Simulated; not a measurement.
**Run report: Al, single-point calculation**

- system: Al (C2/c, 2 atoms in the cell)
- method: DFT, PBE, dispersion d3bj, plane waves, PAW, no spin polarisation

The structure derives from a Materials Project entry. Figures and captions count atoms from 1; the log counts them from 0 in places.

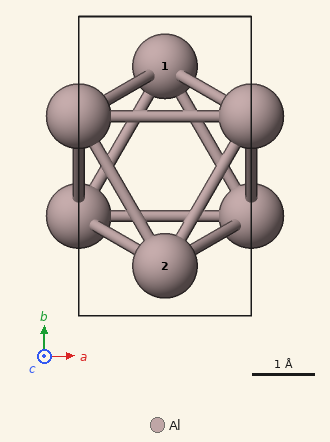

**Figure 1.** The structure as given in the input (ball-and-stick view of the cell 2 times as large as that of the calculation, set on its symmetry axes, along the c axis; atoms are numbered from 1 in the order of the input). Near neighbours in the crystal (not all of them lie inside the picture): Al has 12 Al at 2.80 to 2.88 Å.

## The input
```yaml
crystal:
  lattice:
    - [2.8038237405, 0.0, 0.0]
    - [-1.4019118703, 2.428182587, 0.0]
    - [0.1402919426, 0.0, 4.6763980878]
  atoms:
    - { symbol: Al, position: [0.6666666666, 0.3333333333, 0.75] }
    - { symbol: Al, position: [0.3333333333, 0.6666666667, 0.25] }
basis:
  ecutwfc: 420
kpoints:
  mp_grid: { grid: [24, 24, 12] }
hamiltonian:
  xc: pbe
  dispersion: d3bj
scf:
  occupations: { method: gaussian, width: 0.1 }
  mixing: { preconditioner: kerker }
output:
  forces: true
  eigenvalues: true
  stress: true
```

Machine: 1 thread of Arm Neoverse V1, 24 GiB of memory available, shared host.

Command:
```bash
dft run input.yaml --threads 1 --pin off --max-ram 2560MiB --backend cpu --events-out ev --progress --plain --runs-dir out
```

## The program's output
```
Engine: dft, aarch64-unknown-linux-gnu
Pseudopotentials: kind: paw
Pseudopotential: Al, paw, valence charge 3, recommended cutoff 420 eV (normal), Al.paw
Functional definition: PBE
  parameter kappa = 0.804
  parameter beta = 0.06672455060314922
  exchange = pbe_x(kappa = kappa, mu = beta*pi^2/3)
  correlation = pbe_c(beta = beta)
Crystal: 2 atoms, lattice volume = 31.838 Å³
Basis set: ecut = 420 eV, 627 PW (Γ), exchange–correlation on 40×40×64 points (8 copies of the dense FFT grid, shifted against one another)
Bands: 7, of which v1, the nominal top of the filled ones, is band 3 counted from 1 (2 counted from 0)
Symmetry: 4 space group operations
Space group: C2/c (ITA 15), of the structure as read, at distance tolerance 3.2e-5 Å
k-points: 1814 of 6912
Non-local potential: Al, projectors of the file, l = 0: 2, l = 1: 2, l = 2: 1
PAW form: soft (Blöchl's): semilocal exchange-correlation on the pseudo side does not see the compensation charge
PAW one-centre angular grid: Al, 110 points (default); XC on 64 Gauss nodes
Initial density: superposition of atomic densities (neutral atoms: chi_scale 0, normalization atom), corrected by the library's trained network
Initial wavefunctions: pseudopotential atomic-orbital guess
Functional: x = pbe(κ = 0.804, μ = 0.2195149727645171), c = pbe(β = 0.06672455060314922)
SCF iter   1: F=—  HF=-1075.625317 eV  |F-HF|=—  |Δ(HF+E_count)|=         —  Δρ=1.99e-3  dr2=1.48e-3  ethr=1.77e-3  ⟨swp⟩=5.2  Hψ=101577  notcnv=0
SCF iter   2: F=—  HF=-1075.625138 eV  |F-HF|=—  |Δ(HF+E_count)|=   1.79e-4  Δρ=1.23e-3  dr2=5.77e-4  ethr=2.47e-5  ⟨swp⟩=1.0  Hψ=27270  notcnv=0
SCF iter   3: F=—  HF=-1075.624978 eV  |F-HF|=—  |Δ(HF+E_count)|=   1.60e-4  Δρ=5.38e-5  dr2=7.04e-7  ethr=9.62e-6  ⟨swp⟩=1.5  Hψ=14234  notcnv=0
SCF iter   4: F=—  HF=-1075.625004 eV  |F-HF|=—  |Δ(HF+E_count)|=   2.58e-5  Δρ=1.75e-5  dr2=8.52e-8  ethr=1.17e-8  ⟨swp⟩=2.4  Hψ=17806  notcnv=0
iter 5 did not close the SCF: its close was put off for the readings that it lacked (scf_convergence_deferred on its scf_iter line)
SCF iter   5: F=-1075.625004 eV  HF=-1075.625004 eV  |F-HF|=3.96e-10  |Δ(HF+E_count)|=   2.62e-9  Δρ=1.51e-6  dr2=2.98e-10  ethr=1.42e-9  ⟨swp⟩=1.7  Hψ=15907  notcnv=0
SCF iter   6: F=-1075.625004 eV  HF=-1075.625004 eV  |F-HF|=4.32e-12  |Δ(HF+E_count)|=  3.97e-10  Δρ=2.45e-7  dr2=1.81e-11  ethr=4.96e-12  ⟨swp⟩=1.6  Hψ=42658  notcnv=0
SCF 1 converged in 6 iterations: F = -1075.625004 eV  dr2 = 1.81e-11
  greatest PAW one-centre occupation: 0.454 electrons in one spin orbital (limit 2), on the Al atom at site 1 (counted from 0), in its partial waves of l = 0
SCF converged after 6 iterations
Free energy (F): -1075.625004 eV
Harris-Foulkes:  -1075.625004 eV  (|F-HF|=4.32e-12)
Internal energy: -1075.621147 eV  (E = F + TS)
E sigma→0 (E₀):  -1075.623075 eV
Entropy (-TS):   -0.003857 eV (-1.929 meV/atom)
Fermi energy:    8.325729 eV
--- Per-component energies (eV) ---
  E_band       = 22.849168
  E_kinetic    = 46.593321
  E_local      = 20.873554  (includes V_loc(G=0)·N_el)
  E_nonlocal   = 20.919333
  E_hartree    = 0.211108
  E_xc         = -79.946890
  E_vxc        = -58.531073  (∫ρ·V_xc dr)
  E_paw        = -934.794696  (= ΣΔE_a)
  E_vpaw       = -7.428176  (= ΣTr[D̂ρ^β])
  E_aug_tail   = -0.000004  (compensation charges beyond the density's cutoff)
  E_ewald      = -148.778557
  E_disp       = -0.698316  (pairwise vdW)
  E_smearing   = -0.003857  (= −TS)
  E_closure    = 0.000000  (closes the sum)
  Σ components = -1075.625004   (vs F -1075.625004, Δ=0.00e0)
--- Forces (eV/Å), atoms counted from 1 ---
  atom   1  Al     0.00000000    -0.00621022    -0.00000000
  atom   2  Al    -0.00000000     0.00621022     0.00000000
  max |Σ_I F_I| component: 8.67e-19 eV/Å
--- Stress (GPa, compression-positive) ---
        0.273279      -0.000000      -0.703514
       -0.000000       0.504390      -0.000000
       -0.703514      -0.000000      -0.570733
  P = ⅓ Tr σ = 0.0690 GPa (0.690 kbar)
--- Band table (eV; the first three rows and the last of 1814) ---
  k-point 0: bands = ["-3.0578", "3.4791", "3.6277", "19.5326", "19.5430", "19.7207", "19.7318"]
  k-point 1: bands = ["-3.0108", "2.5143", "4.6750", "19.4097", "19.5644", "19.5738", "19.7622"]
  k-point 2: bands = ["-2.8700", "1.5631", "5.8735", "17.8994", "19.6595", "19.6672", "19.8840"]
  k-point 1813: bands = ["1.5853", "6.7610", "7.6020", "7.8591", "9.1099", "12.5159", "12.8686"]
```

## Key numbers

```csv
quantity,value
outcome,converged
space group (tolerance 0.01 Å),C2/c (15)
electrons treated,6
free energy,−1075.6250 eV
Fermi energy,8.326 eV
gap on the k-point mesh,none (metallic)
pressure,0.07 GPa
largest force (length of the vector),0.006 eV/Å
wall time,25 s
peak memory,0.71 GiB
```

## Remarks

Settings chosen away from the usual ones: scf.mixing.preconditioner set to kerker.
